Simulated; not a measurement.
## CH$_{5}$GaO$_{2}$: geometry relaxation

System: CH$_{5}$GaO$_{2}$.
Method: RKS PBE0-D4/def2-TZVP.

Figures and captions count atoms from 1; the log counts them from 0 in places.

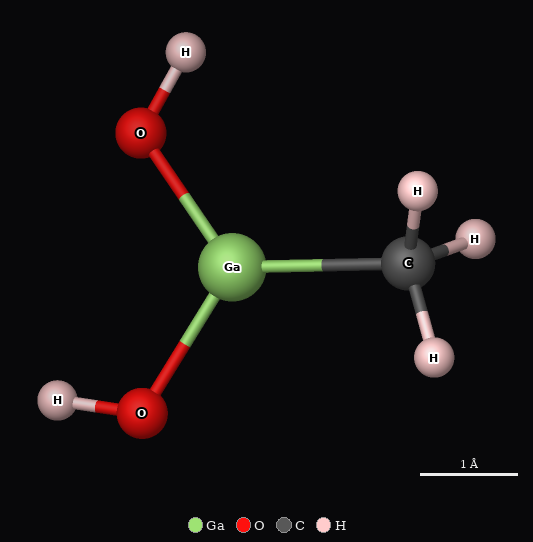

Figure 1. The starting structure (ball-and-stick view, seen at a tilt). Sticks mark near contacts. Bond lengths as drawn: C–Ga 1.95 Å, C–H 1.09 Å, Ga–O 1.78 to 1.79 Å and H–O 0.96 Å.

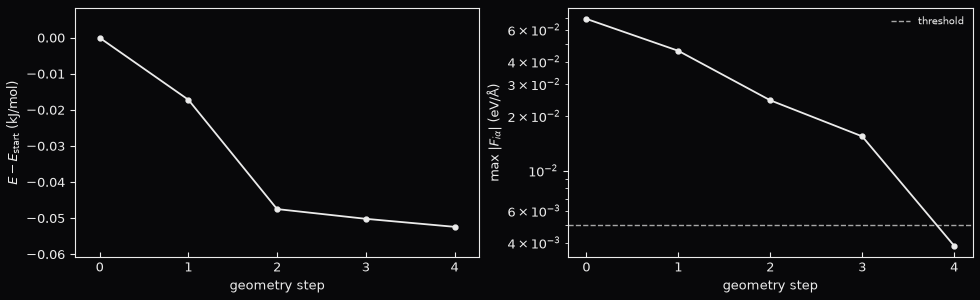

Figure 2. Progress of the relaxation, step by step (the first geometry is step 0 here and step 1 in the log). After 4 geometry steps the energy has fallen by 0.05 kJ/mol. Largest force component: 0.069 eV/Å at the start, 0.0039 eV/Å at the end. The largest move after the best rigid fit is that of Ga1, 0.012 Å. By element the largest moves are Ga 0.012 Å, H 0.012 Å, O 0.012 Å, C 0.001 Å. (Atoms are counted from 1 in the order of the input.)

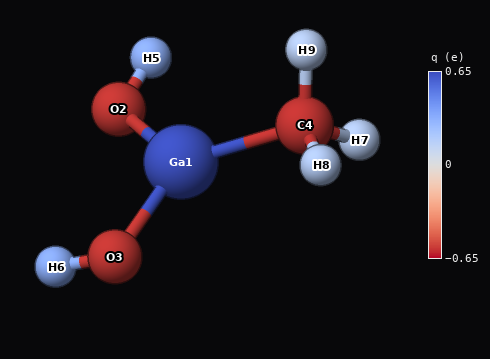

Figure 3. Mulliken charges, as the colour of each atom (ball-and-stick view, seen at a tilt; atoms are numbered from 1 in the order of the input; Mulliken charges depend strongly on the basis). By element: Ga +0.62, O −0.57, C −0.58 and H +0.15 to +0.32 e.

The input and output of the run follow.

Input file
```yaml
crystal:
  periodic: [false, false, false]
  atoms:
    - {symbol: Ga, position_ang: [-0.620254, 0.003308, 0.165537]}
    - {symbol: O, position_ang: [-1.329600, 0.363830, -1.442906]}
    - {symbol: O, position_ang: [-1.196027, 1.154199, 1.399121]}
    - {symbol: C, position_ang: [0.594674, -1.452602, 0.605447]}
    - {symbol: H, position_ang: [-1.078933, -0.245243, -2.139420]}
    - {symbol: H, position_ang: [-1.796477, 1.810031, 1.037162]}
    - {symbol: H, position_ang: [0.091881, -2.415292, 0.494694]}
    - {symbol: H, position_ang: [0.938398, -1.354256, 1.635258]}
    - {symbol: H, position_ang: [1.458967, -1.443665, -0.060817]}
basis:
  gaussian: {orbitals: def2-TZVP}
hamiltonian: {xc: pbe0, dispersion: d4}
relax: {f_tol: 0.005, max_steps: 200}
```

Launch command:
```bash
dft run in.yaml --threads 8 --pin off --events-out ev --progress --plain --max-ram 19148MiB
```

Log
```
Functional definition: PBE0
  name "PBE0"
  cite "Adamo & Barone, J. Chem. Phys. 110, 6158 (1999) doi:10.1063/1.478522"
  cite "Perdew, Burke & Ernzerhof, Phys. Rev. Lett. 77, 3865 (1996) doi:10.1103/PhysRevLett.77.3865"
  parent pbe
  parameter a = 0.25
  parameter kappa = 0.804
  parameter beta = 0.06672455060314922
  exchange = (1 - a)*pbe_x(kappa = kappa, mu = beta*pi^2/3) + a*exact_x
  correlation = pbe_c(beta = beta)
1115 factors; their error is unknown
mean field evaluation 1: about -57567.4243 eV, gradient 9.2e1 eV
mean field evaluation 2: about -57542.5509 eV, gradient 1.5e2 eV
mean field evaluation 4: about -57581.8961 eV, gradient 6.8e0 eV
mean field evaluation 8: about -57582.1918 eV, gradient 3.3e-1 eV
mean field evaluation 16: about -57582.1919 eV, gradient 3.3e-5 eV
mean field -57582.19191557 eV, -2116.1065222857 hartree, gradient 3.3e-5 eV, S^2 0.000000; 0 other end points of the search recorded, 0 dependent functions left out
the calculation of the forces begins
reference -57582.19194495 eV, -2116.1065233652 hartree; 29, 29 occupied and 142, 142 virtual orbitals, 1115 factors
relax step   1: F+E_penalty+E_count = -57582.31357095 eV  Δ(F+E_penalty+E_count) = +0.000e0 eV  max|allowed force component| = 6.901e-2 eV/Å  Δτ_max = 0.0000 Å  (27 SCF iters, accepted)
these checks for a lower state are left out or cut short: starts, cluster_reference, orbital_swaps, neighbouring_geometries, increment
1115 factors; their error is unknown
mean field -57582.19208866 eV, -2116.1065286467 hartree, gradient 2.1e-5 eV, S^2 0.000000; 0 other end points of the search recorded, 0 dependent functions left out
the calculation of the forces begins
reference -57582.19211804 eV, -2116.1065297262 hartree; 29, 29 occupied and 142, 142 virtual orbitals, 1115 factors
relax step   2: F+E_penalty+E_count = -57582.31374880 eV  Δ(F+E_penalty+E_count) = -1.778e-4 eV  max|allowed force component| = 4.596e-2 eV/Å  Δτ_max = 0.0221 Å  (31 SCF iters, accepted)
these checks for a lower state are left out or cut short: starts, cluster_reference, orbital_swaps, neighbouring_geometries, increment
1115 factors; their error is unknown
mean field -57582.19239955 eV, -2116.1065400715 hartree, gradient 2.1e-5 eV, S^2 0.000000; 0 other end points of the search recorded, 0 dependent functions left out
the calculation of the forces begins
reference -57582.19242892 eV, -2116.1065411509 hartree; 29, 29 occupied and 142, 142 virtual orbitals, 1115 factors
relax step   3: F+E_penalty+E_count = -57582.31406338 eV  Δ(F+E_penalty+E_count) = -3.146e-4 eV  max|allowed force component| = 2.450e-2 eV/Å  Δτ_max = 0.0095 Å  (31 SCF iters, accepted)
these checks for a lower state are left out or cut short: starts, cluster_reference, orbital_swaps, neighbouring_geometries, increment
1115 factors; their error is unknown
mean field evaluation 32: about -57582.0000 eV, gradient 1.6e-4 eV
mean field -57582.19242131 eV, -2116.1065408712 hartree, gradient 2.1e-5 eV, S^2 0.000000; 0 other end points of the search recorded, 0 dependent functions left out
the calculation of the forces begins
reference -57582.19245068 eV, -2116.1065419507 hartree; 29, 29 occupied and 142, 142 virtual orbitals, 1115 factors
relax step   4: F+E_penalty+E_count = -57582.31409108 eV  Δ(F+E_penalty+E_count) = -2.770e-5 eV  max|allowed force component| = 1.549e-2 eV/Å  Δτ_max = 0.0021 Å  (34 SCF iters, accepted)
these checks for a lower state are left out or cut short: starts, cluster_reference, orbital_swaps, neighbouring_geometries, increment
1115 factors; their error is unknown
mean field -57582.19243415 eV, -2116.1065413433 hartree, gradient 2.1e-5 eV, S^2 0.000000; 0 other end points of the search recorded, 0 dependent functions left out
the calculation of the forces begins
reference -57582.19246353 eV, -2116.1065424227 hartree; 29, 29 occupied and 142, 142 virtual orbitals, 1115 factors
relax step   5: F+E_penalty+E_count = -57582.31411391 eV  Δ(F+E_penalty+E_count) = -2.283e-5 eV  max|allowed force component| = 3.854e-3 eV/Å  Δτ_max = 0.0043 Å  (32 SCF iters, accepted)
1115 factors; their error is unknown
mean field evaluation 64: about -57582.1924 eV, gradient 3.9e-3 eV
mean field -57582.19243415 eV, -2116.1065413433 hartree, gradient 2.1e-5 eV, S^2 0.000000; 1 other end points of the search recorded, 0 dependent functions left out
the calculation of the forces begins
reference -57582.19246353 eV, -2116.1065424227 hartree; 29, 29 occupied and 142, 142 virtual orbitals, 1115 factors
Total energy: -57582.31414328 eV, -2116.1110140713 hartree
Atom 0 at    -0.629739    -0.004525     0.167432 Å, force    -0.000955    -0.000625     0.000079 eV/Å
Atom 1 at    -1.338648     0.357763    -1.438368 Å, force     0.002286    -0.003854    -0.002012 eV/Å
Atom 2 at    -1.191489     1.157512     1.396599 Å, force     0.000155     0.001275     0.000573 eV/Å
Atom 3 at     0.594721    -1.453429     0.605722 Å, force    -0.000403     0.000437     0.001037 eV/Å
Atom 4 at    -1.070857    -0.236768    -2.141135 Å, force    -0.002338     0.003040     0.000179 eV/Å
Atom 5 at    -1.793131     1.812457     1.034726 Å, force     0.000443    -0.000416     0.000443 eV/Å
Atom 6 at     0.095315    -2.417633     0.493422 Å, force    -0.000101     0.000150    -0.000697 eV/Å
Atom 7 at     0.937155    -1.353682     1.635617 Å, force     0.000130    -0.000183    -0.000004 eV/Å
Atom 8 at     1.459303    -1.441385    -0.059939 Å, force     0.000783     0.000176     0.000401 eV/Å
Dipole moment:     0.211588    -0.357817    -0.228136 e Å
```

Trajectory as extended XYZ (Å, eV, eV/Å), 5 frames, from step=1 to step=5
```
9
Properties=species:S:1:pos:R:3:forces:R:3 step=1 energy=-57582.31357
Ga   -0.6203    0.0033    0.1655   -0.0690  -0.0210  -0.0264
O    -1.3296    0.3638   -1.4429    0.0188  -0.0045   0.0478
O    -1.1960    1.1542    1.3991    0.0218   0.0050  -0.0126
C     0.5947   -1.4526    0.6054    0.0289   0.0084   0.0039
H    -1.0789   -0.2452   -2.1394    0.0100   0.0060  -0.0038
H    -1.7965    1.8100    1.0372   -0.0049   0.0039  -0.0007
H     0.0919   -2.4153    0.4947   -0.0074   0.0093  -0.0083
H     0.9384   -1.3543    1.6353   -0.0008   0.0029  -0.0059
H     1.4590   -1.4437   -0.0608    0.0027  -0.0099   0.0060
9
Properties=species:S:1:pos:R:3:forces:R:3 step=2 energy=-57582.31375
Ga   -0.6373   -0.0101    0.1698    0.0332   0.0460  -0.0292
O    -1.3331    0.3619   -1.4408   -0.0029  -0.0217   0.0233
O    -1.1896    1.1595    1.3967   -0.0123  -0.0178  -0.0029
C     0.5940   -1.4539    0.6058   -0.0121  -0.0129   0.0082
H    -1.0707   -0.2378   -2.1413   -0.0020   0.0058   0.0033
H    -1.7939    1.8123    1.0355    0.0028   0.0024  -0.0007
H     0.0969   -2.4195    0.4959    0.0070  -0.0071   0.0020
H     0.9394   -1.3522    1.6346   -0.0050  -0.0002  -0.0013
H     1.4569   -1.4399   -0.0621   -0.0086   0.0055  -0.0028
9
Properties=species:S:1:pos:R:3:forces:R:3 step=3 energy=-57582.31406
Ga   -0.6299   -0.0044    0.1679   -0.0082   0.0119  -0.0197
O    -1.3337    0.3613   -1.4406    0.0052  -0.0104   0.0245
O    -1.1923    1.1573    1.3974    0.0016  -0.0050  -0.0046
C     0.5944   -1.4534    0.6056    0.0035  -0.0021   0.0047
H    -1.0729   -0.2395   -2.1407    0.0017   0.0040  -0.0013
H    -1.7946    1.8117    1.0357    0.0001   0.0016  -0.0003
H     0.0948   -2.4177    0.4951    0.0003   0.0000  -0.0019
H     0.9387   -1.3531    1.6350   -0.0020   0.0006  -0.0022
H     1.4581   -1.4418   -0.0614   -0.0022  -0.0007   0.0009
9
Properties=species:S:1:pos:R:3:forces:R:3 step=4 energy=-57582.31409
Ga   -0.6295   -0.0042    0.1677   -0.0076   0.0061  -0.0125
O    -1.3354    0.3601   -1.4399    0.0045  -0.0076   0.0155
O    -1.1922    1.1572    1.3972    0.0016  -0.0021  -0.0028
C     0.5945   -1.4534    0.6056    0.0028  -0.0007   0.0034
H    -1.0721   -0.2386   -2.1407    0.0005   0.0036  -0.0013
H    -1.7942    1.8119    1.0354    0.0002   0.0008   0.0000
H     0.0948   -2.4176    0.4947   -0.0002   0.0004  -0.0017
H     0.9383   -1.3532    1.6351   -0.0010   0.0003  -0.0015
H     1.4584   -1.4418   -0.0610   -0.0008  -0.0007   0.0009
9
Properties=species:S:1:pos:R:3:forces:R:3 step=5 energy=-57582.31411
Ga   -0.6297   -0.0045    0.1674   -0.0010  -0.0006   0.0001
O    -1.3386    0.3578   -1.4384    0.0023  -0.0039  -0.0020
O    -1.1915    1.1575    1.3966    0.0002   0.0013   0.0006
C     0.5947   -1.4534    0.6057   -0.0004   0.0004   0.0010
H    -1.0709   -0.2368   -2.1411   -0.0023   0.0030   0.0002
H    -1.7931    1.8125    1.0347    0.0004  -0.0004   0.0004
H     0.0953   -2.4176    0.4934   -0.0001   0.0001  -0.0007
H     0.9372   -1.3537    1.6356    0.0001  -0.0002   0.0000
H     1.4593   -1.4414   -0.0599    0.0008   0.0002   0.0004
```

Summary

- outcome: converged
- total energy: −57582.3141 eV
- mean-field energy: −57582.1925 eV
- dispersion energy: −0.1217 eV
- SCF solution under orbital rotations: stable
- largest force (length of the vector) at the end: 0.005 eV/Å
- dipole moment: 2.28 D
- hardware: 8 threads of Intel Xeon, 31 GiB of memory available, shared host
- wall time: 4.3 s (CPU time 27 s)
- peak memory: 0.48 GiB
